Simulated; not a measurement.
# Cl2FNbS: single points with varied inputs, part 2 of 2

Gaussian basis; the settings change from run to run. Earlier steps stand in the parts before.

### 9 wB97/def2-mTZVPP

Contents of in.yaml:

```yaml
crystal:
  periodic: [false, false, false]
  atoms:
    - {symbol: F, position_ang: [-0.264987, -0.282065, 1.883788]}
    - {symbol: Nb, position_ang: [-0.003271, -0.025913, 0.076417]}
    - {symbol: S, position_ang: [1.638086, -1.223346, -0.526408]}
    - {symbol: Cl, position_ang: [-1.821630, -0.678487, -1.105272]}
    - {symbol: Cl, position_ang: [0.501801, 2.136111, -0.369927]}
basis:
  gaussian: {orbitals: def2-mTZVPP}
hamiltonian: {xc: {name: wB97}}
output: {forces: true}
```

Run with:

```console
$ dft run in.yaml --threads 4 --pin off --events-out ev --progress --plain --max-ram 10444MiB
```

The log of the run:

```text
Functional definition: wB97
  name "wB97"
  cite "Chai & Head-Gordon, J. Chem. Phys. 128, 084106 (2008) doi:10.1063/1.2834918"
  cite "Becke, J. Chem. Phys. 107, 8554 (1997) doi:10.1063/1.475007"
  parameter omega = 0.4/bohr
  parameter cx1 = 1.13116
  parameter cx2 = -2.74915
  parameter cx3 = 12.0900
  parameter cx4 = -5.71642
  parameter css1 = -2.55352
  parameter css2 = 11.8926
  parameter css3 = -26.9452
  parameter css4 = 17.0927
  parameter cos1 = 3.99051
  parameter cos2 = -17.0066
  parameter cos3 = 1.07292
  parameter cos4 = 8.88211
  # The coefficients of nought are those of the uniform gas.
  exchange = spin_sum(e_x_unif_sr(omega)*poly(b97_u_x, 1, cx1, cx2, cx3, cx4)) + exact_x_lr(omega)
  correlation = spin_sum(e_c_pw_same_spin*poly(b97_u_same, 1, css1, css2, css3, css4))
      + integral(e_c_pw_opposite_spin*poly(b97_u_opposite, 1, cos1, cos2, cos3, cos4))
1229 factors; their error is unknown
437 factors; integrals over basis functions are off by at most 1.6e-5 eV
mean field evaluation 1: about -40148.4695 eV, gradient 5.4e1 eV
mean field evaluation 2: about -40119.5384 eV, gradient 1.4e2 eV
mean field evaluation 4: about -40155.1256 eV, gradient 6.7e0 eV
mean field evaluation 8: about -40155.2387 eV, gradient 2.4e-1 eV
mean field evaluation 16: about -40155.2219 eV, gradient 5.7e-4 eV
mean field -40155.22185790 eV, -1475.6771850910 hartree, gradient 3.9e-5 eV, S^2 0.000000; 0 other end points of the search recorded, 0 dependent functions left out
the calculation of the forces begins
reference -40155.22184648 eV, -1475.6771846711 hartree; 36, 36 occupied and 102, 102 virtual orbitals, 1229 factors
Total energy: -40155.22184648 eV, -1475.6771846711 hartree
Atom 0 at    -0.264987    -0.282065     1.883788 Å, force    -0.124100    -0.059778     0.620916 eV/Å
Atom 1 at    -0.003271    -0.025913     0.076417 Å, force     0.545226    -0.317372    -0.507950 eV/Å
Atom 2 at     1.638086    -1.223346    -0.526408 Å, force    -0.154314     0.107575     0.075826 eV/Å
Atom 3 at    -1.821630    -0.678487    -1.105272 Å, force    -0.308259    -0.077030    -0.149735 eV/Å
Atom 4 at     0.501801     2.136111    -0.369927 Å, force     0.041448     0.346604    -0.039056 eV/Å
Dipole moment:    -0.096180     0.072240     0.027387 e Å
```

It took 5.5 s on 4 threads of Arm Neoverse V1, shared host; peak memory 0.33 GiB.

Largest force 0.810 eV/Å, dipole 0.59 D.

### 10 wB97X-V/def2-TZVPP

Set apart from the defaults: a grid of angular degree 47, a point charge of 2.00 e beside it.

in.yaml, as its differences from that of step 9:

```diff
@@ -9,4 +9,3 @@
 basis:
-  gaussian: {orbitals: def2-mTZVPP}
-hamiltonian: {xc: {name: wB97}}
-output: {forces: true}
+  gaussian: {orbitals: def2-TZVPP, final_grid: {core_spheres: 20, valence_spheres: 16, degree: 47}, point_charges: [{charge: 2.00, position_ang: [4.603, -0.496, 0.660]}]}
+hamiltonian: {xc: {name: wB97X-V}}
```

Launched as before.

The log of the run:

```text
Functional definition: wB97X-V
  name "wB97X-V"
  cite "Mardirossian & Head-Gordon, Phys. Chem. Chem. Phys. 16, 9904 (2014) doi:10.1039/C3CP54374A"
  cite "Becke, J. Chem. Phys. 107, 8554 (1997) doi:10.1063/1.475007"
  cite "Vydrov & Van Voorhis, J. Chem. Phys. 133, 244103 (2010) doi:10.1063/1.3521275"
  parameter omega = 0.3/bohr
  parameter cx = 0.167
  parameter cx1 = 0.603
  parameter cx2 = 1.194
  parameter css0 = 0.556
  parameter css1 = -0.257
  parameter cos0 = 1.219
  parameter cos1 = -1.850
  parameter b = 6.0
  parameter c = 0.01
  exchange = spin_sum(e_x_unif_sr(omega)*poly(b97_u_x, 1 - cx, cx1, cx2)) + cx*exact_x_sr(omega) + exact_x_lr(omega)
  correlation = spin_sum(e_c_pw_same_spin*poly(b97_u_same, css0, css1))
      + integral(e_c_pw_opposite_spin*poly(b97_u_opposite, cos0, cos1)) + vv10(b, c)
1411 factors; their error is unknown
237 factors; integrals over basis functions are off by at most 2.4e-5 eV
mean field evaluation 1: about -40144.3762 eV, gradient 5.5e1 eV
mean field evaluation 2: about -40115.6617 eV, gradient 1.4e2 eV
mean field evaluation 4: about -40151.5306 eV, gradient 5.6e0 eV
mean field evaluation 8: about -40151.6091 eV, gradient 1.8e-1 eV
mean field evaluation 16: about -40151.6769 eV, gradient 7.2e-4 eV
mean field -40151.67690324 eV, -1475.5469104100 hartree, gradient 9.0e-6 eV, S^2 0.000000; 0 other end points of the search recorded, 0 dependent functions left out
reference -40151.67690002 eV, -1475.5469102916 hartree; 36, 36 occupied and 177, 177 virtual orbitals, 1411 factors
Total energy: -40151.67690002 eV, -1475.5469102916 hartree
```

Wall time 8 s (4 threads of Arm Neoverse V1, shared host); peak memory 0.65 GiB.

### 11 All runs side by side

```
             level  charge  multiplicity               geometry  functions  energy (eV)     time
  PBE/ANO-RCC-VTZP       0             1                 shaken        200  -142622.925      6 s
BHLYP/ANO-RCC-VTZP       0             1                 shaken        200  -142647.568     19 s
 PBE-QIDH/def2-SVP       0             3                relaxed         99   -40111.002     22 s
    CCSD(T)/STO-3G      -1             2                relaxed         59  -139236.889     25 s
       wB97/STO-3G       0             1                relaxed         59  -139345.110    2.3 s
     B97M-V/STO-3G       1             2                relaxed         59  -139321.468  2.1 min
B3LYP/x2c-TZVPPall       0             1                relaxed        236  -142653.198     25 s
  wB97/def2-mTZVPP       0             1                relaxed        138   -40155.222    5.5 s
wB97X-V/def2-TZVPP       0             1  relaxed, point charge        213   -40151.677      8 s
```

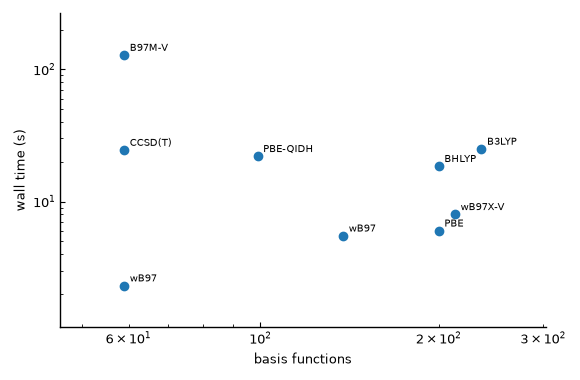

Wall time against the number of basis functions (shared host).

### 12 Results

The summary covers parts 1 to 2.

| quantity | value |
| --- | --- |
| runs | 9 |
| quickest | wB97/STO-3G, 2.3 s |
| slowest | B97M-V/STO-3G, 2.1 min |
| spread of total energies, same state and geometry | 102498.0 eV |
| dipole, same state and geometry | 0.59 to 2.49 D |

What this shows: Run time spans a factor of 56, from wB97/STO-3G to B97M-V/STO-3G. The jobs differ in tasks and options as well as level. The totals spread over 102498 eV; they can't be compared across methods or bases. Some of these runs are scalar-relativistic and others not, which shifts the totals of all-electron atoms past neon by eV; core potentials, where a basis has them, take the core out of the total altogether. At the PBE0-D4/def2-TZVP geometry and in the same state, runs without warnings or point charges leave forces up to 3.28 eV/Å (wB97/STO-3G). At that geometry and state the dipole changes by 321 % between the lowest and highest value.
